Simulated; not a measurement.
# Magnetic state of EuMg2Sb2 from several starts

Does EuMg2Sb2 prefer parallel or opposed moments?

Calculated with an electronic-structure code; LDA with U = 4.8 eV on Eu f; plane-wave spin-polarised DFT, collinear, default PAW files, self-consistent single point.

**Measured values to reproduce.**

For EuMg2Sb2, trigonal CaAl2Si2-type (flux-grown single crystal, 1.8 K), “A-type antiferromagnetic order in semiconducting EuMg2Sb2 single crystals” (2022, arxiv:2204.05261) gives, by isothermal magnetization up to 5.5 T: moment (saturation moment per Eu, both field directions) 7 ± 0.5 μB [field-induced saturation moment above the critical fields, not the zero-field ordered …].

In doubt: couplings from runs with rigid moments are approximate, which bears on exchange couplings and what follows from them.

## Step 1: Starting point

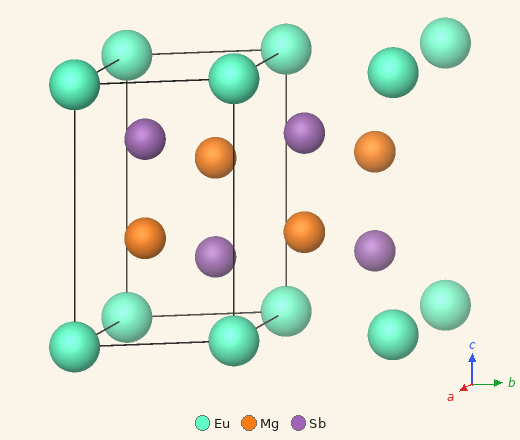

Start, viewed slightly off an axis; europium green, magnesium orange, antimony purple. 1×2×1 cells are drawn. Some periodic images of atoms are drawn too.

As a file:

```cif
data_structure
_symmetry_space_group_name_H-M 'P-3m1'
_symmetry_Int_Tables_number 164
_cell_length_a 4.6950
_cell_length_b 4.6950
_cell_length_c 7.7240
_cell_angle_alpha 90.000
_cell_angle_beta 90.000
_cell_angle_gamma 120.000
_cell_volume 147.45
loop_
_atom_site_label
_atom_site_type_symbol
_atom_site_symmetry_multiplicity
_atom_site_Wyckoff_symbol
_atom_site_fract_x
_atom_site_fract_y
_atom_site_fract_z
_atom_site_occupancy
Eu1 Eu 1 a 0.00000 0.00000 0.00000 1
Mg1 Mg 2 d 0.33333 0.66667 0.63080 1
Sb1 Sb 2 d 0.66667 0.33333 0.74710 1
```

## Step 2: Start 1: ferro +

The density is converged from the given moments; the state reached depends on that start.

All moments start parallel, the simplest order.

input.yaml reads:

```yaml
crystal:
  lattice:
    - [4.695, 0.0, 0.0]
    - [-2.3475, 4.0659892708, 0.0]
    - [0.0, 0.0, 7.724]
  atoms:
    - { symbol: Eu, position: [0.0, 0.0, 0.0], spin: 7.0 }
    - { symbol: Mg, position: [0.3333333333, 0.6666666667, 0.6308] }
    - { symbol: Mg, position: [0.6666666667, 0.3333333333, 0.3692] }
    - { symbol: Sb, position: [0.6666666667, 0.3333333333, 0.7471] }
    - { symbol: Sb, position: [0.3333333333, 0.6666666667, 0.2529] }
magnetization:
  spin_polarized: true
kpoints:
  mp_grid: { grid: [10, 10, 6] }
hamiltonian:
  xc: lda
  hubbard:
    sites: [{ species: Eu, l: f, u_eff: 4.8 }]
    projectors: ortho-atomic
scf:
  occupations: { method: fermi_dirac, width: 0.15 }
checkpoint:
  write: ground.run
  compress: false
  write_wavefunctions: false
  write_every: 100000
```

Started as:

```sh
dft run input.yaml --threads 4 --pin off --max-ram 8192MiB --backend cpu --events-out ev --progress --plain --runs-dir out
```

Numbers of over 12 decimals in the logs are rounded to 6 here.

Output:

```text
band count auto-derived: 46 (N_el = 67.0; filled up to band 34; 45 by the electrons, moments and atoms)
Engine: dft, x86_64-unknown-linux-gnu
Pseudopotentials: kind: paw
Pseudopotential: Eu, paw, valence charge 17, recommended cutoff 420 eV (normal), Eu.paw
Pseudopotential: Mg, paw, valence charge 10, recommended cutoff 420 eV (normal), Mg.paw
Pseudopotential: Sb, paw, valence charge 15, recommended cutoff 420 eV (normal), Sb.paw
Functional definition: SPW92
  exchange = slater_x
  correlation = pw_c
Crystal: 5 atoms, lattice volume = 147.450 Å³
Basis set: ecut = 420 eV, 2875 PW (Γ)
Bands: 47, of which v1, the nominal top of the filled ones, is band 34 counted from 1 (33 counted from 0)
Symmetry: 12 space group operations
Space group: P-3m1 (ITA 164), of the structure as read, at distance tolerance 5.3e-5 Å
Magnetic group: BNS 164.85 (UNI 1315), of the structure as read, at distance tolerance 5.3e-5 Å
k-points: 72 of 600
Non-local potential: Eu, projectors of the file, l = 0: 3, l = 1: 2, l = 2: 2, l = 3: 3
Non-local potential: Mg, projectors of the file, l = 0: 3, l = 1: 2, l = 2: 1
Non-local potential: Sb, projectors of the file, l = 0: 2, l = 1: 2, l = 2: 2, l = 3: 2
PAW form: soft (Blöchl's): semilocal exchange-correlation on the pseudo side does not see the compensation charge
PAW frozen core: Eu, regenerated for the run's functional, and the local potential with it (the file was generated under x = pbe(κ = 0.804, μ = 0.219515), c = pbe(β = 0.066725))
PAW frozen core: Mg, regenerated for the run's functional, and the local potential with it (the file was generated under x = pbe(κ = 0.804, μ = 0.219515), c = pbe(β = 0.066725))
PAW frozen core: Sb, regenerated for the run's functional, and the local potential with it (the file was generated under x = pbe(κ = 0.804, μ = 0.219515), c = pbe(β = 0.066725))
PAW one-centre angular grid: Eu, 590 points (default); XC on 64 Gauss nodes
PAW one-centre angular grid: Mg, 110 points (default); XC on 64 Gauss nodes
PAW one-centre angular grid: Sb, 590 points (default); XC on 64 Gauss nodes
Initial density: superposition of atomic densities (chi_scale 0.1, normalization cell, long waves kept (reshape's long-wave potential 0.10 eV rms))
Initial wavefunctions: pseudopotential atomic-orbital guess
Functional: x = slater, c = lda
SCF iter   1: F=—  HF=-25043.031616 eV  |F-HF|=—  |Δ(HF+E_count)|=         —  Δρ=4.09e-2 (↑4.09e-2 ↓2.37e-2)  dr2=3.43e0  dr2_m=6.29e-1  M=6.967 μB ∫|m|=7.115 μB  β_m=0.30  ethr=3.10e-3  ⟨swp⟩=6.6  Hψ=27325  notcnv=0  defer=19
preconditioner: auto → Kerker (q_TF=auto, 2.392 Å⁻¹)  [metal: Δε(μ)=0.048 eV  Ē_g=7.966 eV  σ=0.150 eV  W_gap=0.08  n_scr=34 (ndim 8)  ℏωp=14.7 eV  f_vac=0.008  D(μ)=0.45/eV (n_scr^D=0)]
spin=Collinear: Kerker preconditioning applied to the charge; magnetization (m = ρ↑ − ρ↓) channel mixes plain (no charge-response kernel on spin).
SCF iter   2: F=—  HF=-25043.147471 eV  |F-HF|=—  |Δ(HF+E_count)|=   1.16e-1  Δρ=2.69e-2 (↑2.69e-2 ↓1.63e-2)  dr2=1.67e0  dr2_m=2.78e-1  M=6.988 μB ∫|m|=7.157 μB  β_m=0.50  ethr=3.10e-3  ⟨swp⟩=3.7  Hψ=13312  notcnv=0
SCF iter   3: F=—  HF=-25044.082054 eV  |F-HF|=—  |Δ(HF+E_count)|=   9.35e-1  Δρ=7.56e-3 (↑7.56e-3 ↓5.47e-3)  dr2=2.89e-1  dr2_m=1.45e-2  M=7.002 μB ∫|m|=7.192 μB  β_m=0.69  ethr=2.49e-3  ⟨swp⟩=3.6  Hψ=17391  notcnv=0  defer=1
SCF iter   4: F=—  HF=-25044.109536 eV  |F-HF|=—  |Δ(HF+E_count)|=   2.75e-2  Δρ=1.82e-3 (↑1.76e-3 ↓1.82e-3)  dr2=4.49e-2  dr2_m=1.57e-4  M=7.002 μB ∫|m|=7.191 μB  β_m=0.85  ethr=4.31e-4  ⟨swp⟩=3.6  Hψ=15654  notcnv=0  defer=2
SCF iter   5: F=—  HF=-25044.106206 eV  |F-HF|=—  |Δ(HF+E_count)|=   3.33e-3  Δρ=2.91e-3 (↑2.91e-3 ↓5.91e-4)  dr2=1.28e-2  dr2_m=2.49e-3  M=7.001 μB ∫|m|=7.181 μB  β_m=0.85  ethr=6.70e-5  ⟨swp⟩=3.8  Hψ=13921  notcnv=0  defer=4
SCF iter   6: F=—  HF=-25044.108199 eV  |F-HF|=—  |Δ(HF+E_count)|=   1.99e-3  Δρ=3.85e-4 (↑3.85e-4 ↓2.96e-4)  dr2=1.24e-3  dr2_m=2.23e-5  M=7.001 μB ∫|m|=7.180 μB  β_m=0.93  ethr=1.92e-5  ⟨swp⟩=2.8  Hψ=12750  notcnv=0  defer=2
SCF iter   7: F=—  HF=-25044.108364 eV  |F-HF|=—  |Δ(HF+E_count)|=   1.65e-4  Δρ=1.61e-4 (↑1.61e-4 ↓1.32e-4)  dr2=2.79e-4  dr2_m=3.29e-6  M=7.001 μB ∫|m|=7.180 μB  β_m=0.96  ethr=1.85e-6  ⟨swp⟩=2.1  Hψ=10209  notcnv=0  defer=1
SCF iter   8: F=—  HF=-25044.108393 eV  |F-HF|=—  |Δ(HF+E_count)|=   2.87e-5  Δρ=2.56e-4 (↑2.56e-4 ↓5.14e-5)  dr2=1.25e-4  dr2_m=2.05e-5  M=7.001 μB ∫|m|=7.181 μB  β_m=0.94  ethr=4.17e-7  ⟨swp⟩=2.0  Hψ=10684  notcnv=0
Initial density: handed on by an earlier stage of this run
iter 1 solved again at ethr=2.20e-7 eV; its pass at ethr=1.49e-6 eV (dr2=1.48e-4 eV) is discarded
SCF iter   1: F=—  HF=-25044.108399 eV  |F-HF|=—  |Δ(HF+E_count)|=         —  Δρ=2.16e-4 (↑2.16e-4 ↓5.13e-5)  dr2=9.86e-5  dr2_m=1.41e-5  M=7.000 μB ∫|m|=7.181 μB  ethr=2.20e-7  ⟨swp⟩=1.2  Hψ=51991  notcnv=0
iteration 1: the SCF starts in the orbital order of the open f shells that the search before it chose, by its bands or by converging an SCF in each of two, with that order's moments; no other order was found more than 0.2 meV higher (one found slightly lower counts as degenerate)
preconditioner: auto → Resta (q_TF=auto, 2.392 Å⁻¹)  ε∞=4.6  [insulator: Δε(μ)=0.416 eV  Ē_g=7.719 eV  σ=0.150 eV  W_gap=0.60  n_scr=34 (ndim 8)  ℏωp=14.7 eV  f_vac=0.026  D(μ)=0.12/eV (n_scr^D=0)  ε∞_Penn≈4.6]
spin=Collinear: Resta preconditioning applied to the charge; magnetization (m = ρ↑ − ρ↓) channel mixes plain (no charge-response kernel on spin).
SCF iter   2: F=—  HF=-25044.108580 eV  |F-HF|=—  |Δ(HF+E_count)|=   1.81e-4  Δρ=4.40e-4 (↑4.40e-4 ↓9.59e-5)  dr2=6.94e-4  dr2_m=4.89e-5  M=7.000 μB ∫|m|=7.179 μB  β_m=0.30  ethr=1.47e-7  ⟨swp⟩=2.5  Hψ=11914  notcnv=0
SCF iter   3: F=—  HF=-25044.108405 eV  |F-HF|=—  |Δ(HF+E_count)|=   1.75e-4  Δρ=8.60e-5 (↑8.60e-5 ↓4.56e-5)  dr2=1.05e-4  dr2_m=8.57e-7  M=7.000 μB ∫|m|=7.180 μB  β_m=0.34  ethr=1.47e-7  ⟨swp⟩=2.0  Hψ=10522  notcnv=0
SCF iter   4: F=—  HF=-25044.108387 eV  |F-HF|=—  |Δ(HF+E_count)|=   1.89e-5  Δρ=2.18e-5 (↑1.58e-5 ↓2.18e-5)  dr2=1.39e-5  dr2_m=1.12e-7  M=7.000 μB ∫|m|=7.180 μB  β_m=0.49  ethr=1.47e-7  ⟨swp⟩=1.5  Hψ=7305  notcnv=0
SCF iter   5: F=—  HF=-25044.108383 eV  |F-HF|=—  |Δ(HF+E_count)|=   3.20e-6  Δρ=9.15e-6 (↑9.15e-6 ↓6.54e-6)  dr2=3.27e-7  dr2_m=3.88e-8  M=7.000 μB ∫|m|=7.180 μB  β_m=0.75  ethr=2.08e-8  ⟨swp⟩=2.0  Hψ=7757  notcnv=0
SCF iter   6: F=-25044.108383 eV  HF=-25044.108383 eV  |F-HF|=1.35e-8  |Δ(HF+E_count)|=   5.03e-8  Δρ=1.58e-6 (↑1.58e-6 ↓1.18e-6)  dr2=2.73e-8  dr2_m=2.06e-10  M=7.000 μB ∫|m|=7.180 μB  ethr=1.49e-10  ⟨swp⟩=7.1  Hψ=25876  notcnv=0
SCF 1 converged in 6 iterations: F = -25044.108383 eV  dr2 = 2.73e-8
  greatest PAW one-centre occupation: 1.000 electrons in one spin orbital (limit 2), on the Mg atom at site 2 (counted from 0), in its partial waves of l = 0
SCF converged after 14 iterations (8 of them in the search for the orbital order of the open f shells)
Magnetization: 7.0004 μB (37.0002 up, 29.9998 down)
Absolute magnetization: 7.1813 μB (∫|ρ↑−ρ↓|, with the PAW one-centre terms)
Spin contamination: 0.0177 ħ² per cell (⟨S²⟩ above its minimum at these occupations)
Per-site moments (μB) at R_I (Å): [(6.938722, 1.378234), (-0.0066524, 1.177947), (-0.0066524, 1.177947), (-0.020932, 1.177947), (-0.020932, 1.177947)]
Free energy (F): -25044.108383 eV
Harris-Foulkes:  -25044.108383 eV  (|F-HF|=1.35e-8)
Internal energy: -25044.095096 eV  (E = F + TS)
E sigma→0 (E₀):  -25044.101739 eV
Entropy (-TS):   -0.013288 eV (-2.658 meV/atom)
Fermi energy:    7.913969 eV
--- Per-component energies (eV) ---
  E_band       = -1119.003867
  E_kinetic    = 919.593381
  E_local      = -8857.314761  (includes V_loc(G=0)·N_el)
  E_nonlocal   = 1416.760964
  E_hartree    = 3588.916891
  E_xc         = -507.739998
  E_vxc        = -470.541131  (∫ρ·V_xc dr)
  E_hubbard    = 0.113885  (on-site DFT+U / exact-exchange correction)
  E_vhub       = -16.496334  (the Hubbard potential's part of the band-sum identity)
  E_paw        = -15593.258529  (= ΣΔE_a)
  E_vpaw       = -1288.842638  (= ΣTr[D̂ρ^β])
  E_aug_tail   = -0.000006  (compensation charges beyond the density's cutoff)
  E_ewald      = -6013.720419
  E_core_change = 2.553494  (= ΣΔE_core)
  E_smearing   = -0.013288  (= −TS)
  E_closure    = -0.000000  (closes the sum)
  Σ components = -25044.108383   (vs F -25044.108383, Δ=0.00e0)
--- Band table (eV; the first three rows and the last of 144) ---
  k-point 0 ↑: bands = [... 30 lower, 6.2969, 6.3094, 6.3094, 6.3567, 7.6799, 7.6799, 7.7401, 9.0074, ... 9 higher]
  k-point 1 ↑: bands = [... 30 lower, 6.3095, 6.3567, 6.3606, 6.3606, 7.1643, 7.5699, 7.5699, 8.9750, ... 9 higher]
  k-point 2 ↑: bands = [... 30 lower, 6.3107, 6.3567, 6.4917, 6.4917, 6.5611, 7.3449, 7.3449, 8.9096, ... 9 higher]
  k-point 71 ↓: bands = [... 30 lower, 9.5759, 9.6382, 10.9496, 11.2189, 11.7726, 12.2128, 12.2736, 12.6865, ... 9 higher]
Occupation matrices written to <dir>
```

The job ended after 12 s (4 threads of AMD EPYC 9R45, shared host; peak memory 1.1 GiB).

Site moment by atom:

```tsv
atom	site moment (μB)
Eu1	6.94
Mg2	-0.01
Mg3	-0.01
Sb4	-0.02
Sb5	-0.02
```

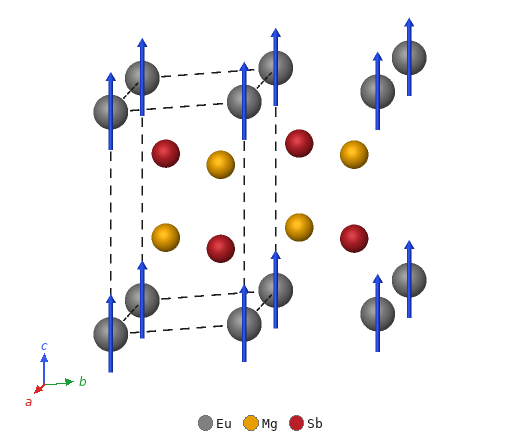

Site moment as arrows, the longest 6.94 μB. Up and down stand for the sign. Arrows give size and sign along the axis of quantisation, drawn up and down the page. 1×2×1 cells are drawn. Some periodic images of atoms are drawn too.

The run ends ferromagnetic, with moments up to 6.94 μB.

## Step 3: Run 2 (antiferro q=(0,1/2,0) +−)

Wavevectors q are in fractions of the reciprocal vectors of the first cell as typed.

Now an order with opposed moments, at the same cutoff and smearing.

The cell is doubled to 10 atoms to hold this order.

input.yaml, the sections that differ from step 2:

```yaml
crystal:
  lattice:
    - [4.695, 0.0, 0.0]
    - [-4.695, 8.1319785416, 0.0]
    - [0.0, 0.0, 7.724]
  atoms:
    - { symbol: Eu, position: [0.0, 0.0, 0.0], spin: 7.0 }
    - { symbol: Eu, position: [0.0, 0.5, 0.0], spin: -7.0 }
    - { symbol: Mg, position: [0.3333333333, 0.3333333334, 0.6308] }
    - { symbol: Mg, position: [0.3333333333, 0.8333333333, 0.6308] }
    - { symbol: Mg, position: [0.6666666667, 0.1666666666, 0.3692] }
    - { symbol: Mg, position: [0.6666666667, 0.6666666666, 0.3692] }
    - { symbol: Sb, position: [0.6666666667, 0.1666666666, 0.7471] }
    - { symbol: Sb, position: [0.6666666667, 0.6666666666, 0.7471] }
    - { symbol: Sb, position: [0.3333333333, 0.3333333334, 0.2529] }
    - { symbol: Sb, position: [0.3333333333, 0.8333333333, 0.2529] }
kpoints:
  mp_grid: { grid: [10, 5, 6] }
output:
  write_density: true
  write_potential: true
  elf: true
  volumetric_format: npy
# magnetization, hamiltonian, scf, checkpoint: as in step 2
```

Output:

```text
[...]
Crystal: 10 atoms, lattice volume = 294.900 Å³
Basis set: ecut = 420 eV, 5761 PW (Γ)
Bands: 91, of which v1, the nominal top of the filled ones, is band 67 counted from 1 (66 counted from 0)
Symmetry: 4 space group operations
[...]
k-points: 96 of 300
[...]
Starting magnetic order: antiferromagnet; a translation exchanges its spin sublattices: spin-degenerate at every k-point
[...]
SCF iter   1: F=—  HF=-50086.026067 eV  |F-HF|=—  |Δ(HF+E_count)|=         —  Δρ=3.36e-2 (↑3.36e-2 ↓3.36e-2)  dr2=6.95e0  dr2_m=1.27e0  M=0.000 μB ∫|m|=14.101 μB  β_m=0.30  ethr=3.10e-3  ⟨swp⟩=6.6  Hψ=69608  notcnv=0
[...]
SCF iter   6: F=-50088.214633 eV  HF=-50088.214633 eV  |F-HF|=2.14e-8  |Δ(HF+E_count)|=   7.33e-8  Δρ=2.54e-6 (↑1.56e-6 ↓2.54e-6)  dr2=4.98e-8  dr2_m=3.48e-9  M=0.000 μB ∫|m|=14.292 μB  ethr=7.46e-11  ⟨swp⟩=6.7  Hψ=70854  notcnv=0
SCF 1 converged in 6 iterations: F = -50088.214633 eV  dr2 = 4.98e-8
[...]
SCF converged after 14 iterations (8 of them in the search for the orbital order of the open f shells)
Magnetization: 0.0000 μB (67.0000 up, 67.0000 down)
Absolute magnetization: 14.2941 μB (∫|ρ↑−ρ↓|, with the PAW one-centre terms)
[...]
Per-site moments (μB) at R_I (Å): [(6.940663, 1.378234), (-6.940657, 1.378234), (-0.00352621, 1.177947), (0.00352618, 1.177947), (0.00352618, 1.177947), (-0.00352621, 1.177947), (-0.00409192, 1.177947), (0.00409172, 1.177947), (0.00409172, 1.177947), (-0.00409192, 1.177947)]
Free energy (F): -50088.214633 eV
[...]
Internal energy: -50088.189533 eV  (E = F + TS)
E sigma→0 (E₀):  -50088.202083 eV
Entropy (-TS):   -0.025100 eV (-2.510 meV/atom)
Fermi energy:    7.919961 eV
[...]
--- Band table (eV; the first three rows and the last of 192) ---
  k-point 0 ↑: bands = [... 63 lower, 6.4567, 7.5663, 7.5694, 7.6494, 8.2451, 9.0086, 9.0668, 9.6834, ... 20 higher]
  k-point 1 ↑: bands = [... 63 lower, 6.5927, 7.0818, 7.4615, 7.4653, 8.3059, 8.9851, 9.5202, 9.6793, ... 20 higher]
  k-point 2 ↑: bands = [... 63 lower, 6.6421, 6.7602, 7.2371, 7.2437, 8.4444, 8.9643, 9.3822, 9.7514, ... 20 higher]
  k-point 95 ↓: bands = [... 63 lower, 6.3541, 6.3720, 6.4336, 6.4577, 9.6093, 9.6289, 9.9037, 10.0900, ... 20 higher]
Occupation matrices written to <dir>
```

The job ended after 73 s (4 threads; peak memory 3.8 GiB; 4.7 min of CPU time).

Site moment by atom:

```tsv
atom	site moment (μB)
Eu1	6.94
Eu2	-6.94
Mg3	0.00
Mg4	0.00
Mg5	0.00
Mg6	0.00
Sb7	0.00
Sb8	0.00
Sb9	0.00
Sb10	0.00
```

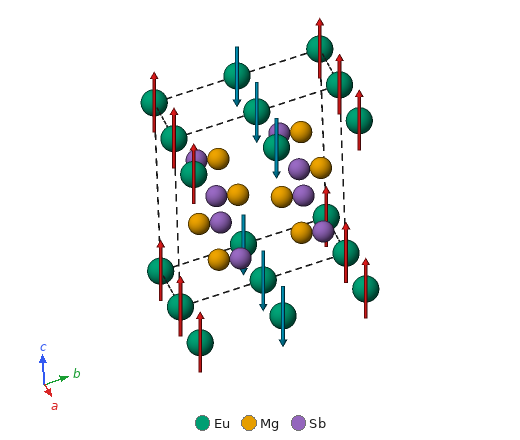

Site moment as arrows, the longest 6.94 μB. Up and down stand for the sign. Arrows give size and sign along the axis of quantisation, drawn up and down the page. The two directions have two colours. 2×1×1 cells are drawn. Some periodic images of atoms are drawn too.

The run ends antiferromagnetic, with moments up to 6.94 μB, 0.213 meV an atom above the first run in free energy.

## Step 4: Ranking

Lowest of the starts tried; no proof of the ground state. Ranking, by row:

```tsv
typed order	final state	order kept	energy over the lowest (meV an atom)	energy (meV a magnetic atom)	largest moment (μB)	net moment (μB a cell)	atoms
ferro +	ferromagnetic	yes	0	0	6.939	7	5
antiferro q=(0,1/2,0) +-	antiferromagnetic	yes	0.213	1.067	6.941	0	10
```

## Step 5: What came out

```json
{
  "lowest state found": "ferromagnetic (typed ferro +)",
  "largest site moment in that state": "6.94 μB",
  "net moment a cell in that state": "7 μB",
  "next state": "antiferromagnetic, 1.07 meV a magnetic atom higher"
}
```

**Reading.** Of the runs that finished, the ferromagnetic state from the start «ferro +» lies lowest, with moments up to 6.94 μB, 1.1 meV a magnetic atom below the next, an antiferromagnetic state. The two lowest states lie so close that the mesh, the functional or spin–orbit coupling could swap them. The moments on Eu change by no more than 1 % between the orders, so they keep their size. A coupling run on the lowest state with moments reads a negative rotation (-0.75 meV a cell at q = (0.00, 0.00, -0.50) of its cell, a point of a coarse mesh), so another order, collinear or not, may lie lower; for orders in the ranking the self-consistent energies outweigh this reading. These are free energies at a smearing of 0.15 eV; extrapolated to zero width the step to the next state is 0.698 meV a magnetic atom.

**Limits.** Only 2 distinct end states were reached, which is no proof of the ground state: further patterns and wavevectors are not in the ranking. Computed site moments are spin alone, and a bulk measurement is set against the net moment of the parallel state; measured ones hold the orbital part as well. The cell is a database entry; whether it is the phase that this substance takes at low temperature was not checked, so the results belong to this structure alone. The 4f shell is half filled, so it carries no orbital moment to first order.

Computed beside measured:

```
                                     quantity  measured  LDA with U = 4.8 eV on Eu f
moment (net of the parallel state, a Eu) (μB)         7                7.00 (+0.0 %)
```

Measured values from arxiv:2204.05261 (2022).

How well it matches: The moment matches within 0.05 %. No cell relaxation is part of this session.

[Logs and program files are shortened in this print: banners, set-up blocks, solver, clock and traceback lines can be left out without a mark of their own.]

[Logs are printed without paths, hosts, clocks, repeated set-up lines and the standing remarks that a program may print on its own settings, such as how far it seeks lower states.]

[Hosts, paths, dates, database ids (printed as entryN), source tags and the programs' standing remarks are cut or masked in the printed files.]

[Where a cell is said to come from a database of computed structures, the database is the Materials Project.]
